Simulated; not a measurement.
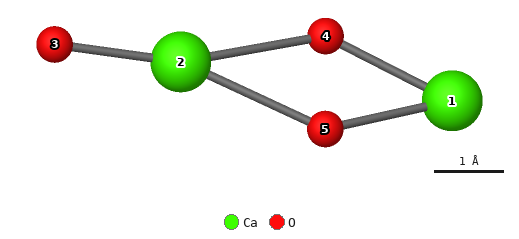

The structure as given in the input (ball-and-stick view, seen at a tilt; atoms are numbered from 1 in the order of the input). Sticks mark near contacts. Bond lengths as drawn: Ca–O 1.91 to 2.32 Å.

## Ca₂O₃: single-point calculation

Ca₂O₃, computed with RKS PBE0-D4/def2-SVP.

The geometry comes from this level: r2SCAN-D4/def2-SVP.

**The input**
```yaml
crystal:
  periodic: [false, false, false]
  atoms:
    - {symbol: Ca, position_ang: [2.027769, 1.923535, 0.039606]}
    - {symbol: Ca, position_ang: [-0.956883, -0.903636, -0.018920]}
    - {symbol: O, position_ang: [-2.336416, -2.227133, -0.045061]}
    - {symbol: O, position_ang: [0.105847, 1.159205, 0.065930]}
    - {symbol: O, position_ang: [1.159683, 0.048018, -0.041554]}
basis:
  gaussian: {orbitals: def2-SVP, initial_orbitals: start.molden}
hamiltonian: {xc: pbe0, dispersion: d4}
scf: {omitted_lower_state_checks: [starts]}
output: {orbitals: {seedname: orbitals}}
```

Run on 4 threads of Arm Neoverse V2, 23 GiB of memory available, shared host.

Command:
```bash
dft run in.yaml --threads 4 --pin off --events-out ev --progress --plain --max-ram 4787MiB
```

**Log**
```
Functional definition: PBE0
  name "PBE0"
  cite "Adamo & Barone, J. Chem. Phys. 110, 6158 (1999) doi:10.1063/1.478522"
  cite "Perdew, Burke & Ernzerhof, Phys. Rev. Lett. 77, 3865 (1996) doi:10.1103/PhysRevLett.77.3865"
  parent pbe
  parameter a = 0.25
  parameter kappa = 0.804
  parameter beta = 0.06672455060314922
  exchange = (1 - a)*pbe_x(kappa = kappa, mu = beta*pi^2/3) + a*exact_x
  correlation = pbe_c(beta = beta)
these checks for a lower state are left out or cut short: starts
933 factors; integrals over basis functions are off by at most 8.9e-4 eV
mean field evaluation 1: about -42989.7486 eV, gradient 8.3e0 eV
mean field evaluation 2: about -42989.9044 eV, gradient 1.6e-1 eV
mean field evaluation 4: about -42990.2776 eV, gradient 2.4e-2 eV
mean field evaluation 8: about -42990.2776 eV, gradient 5.8e-5 eV
mean field -42990.27757269 eV, -1579.8635609398 hartree, gradient 1.1e-5 eV, S^2 0.000000; 0 other end points of the search recorded, 0 dependent functions left out
reference -42990.27761815 eV, -1579.8635626102 hartree; 32, 32 occupied and 58, 58 virtual orbitals, 933 factors
Total energy: -42990.37424911 eV, -1579.8671137326 hartree
Checks for a lower state left out: starts
```

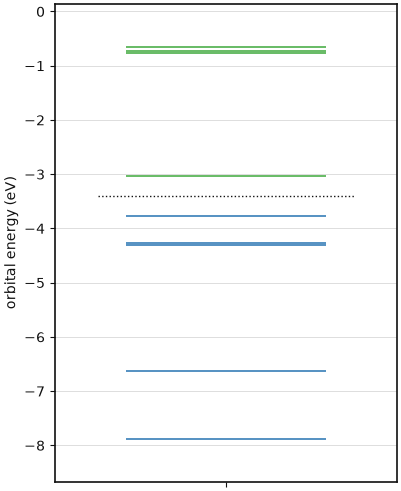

Orbital energies near the frontier; the dotted line parts filled from empty levels, and levels within 0.02 eV of each other stand side by side. Highest filled −3.77 eV, lowest empty −3.04 eV, 0.73 eV apart.

**Summary**

```csv
quantity,value
outcome,converged
total energy,−42990.3742 eV
mean-field energy,−42990.2776 eV
dispersion energy,−0.0966 eV
SCF solution under orbital rotations,stable
HOMO,−3.77 eV
LUMO,−3.04 eV
wall time,1.2 s (CPU time 4.2 s)
peak memory,0.18 GiB
```
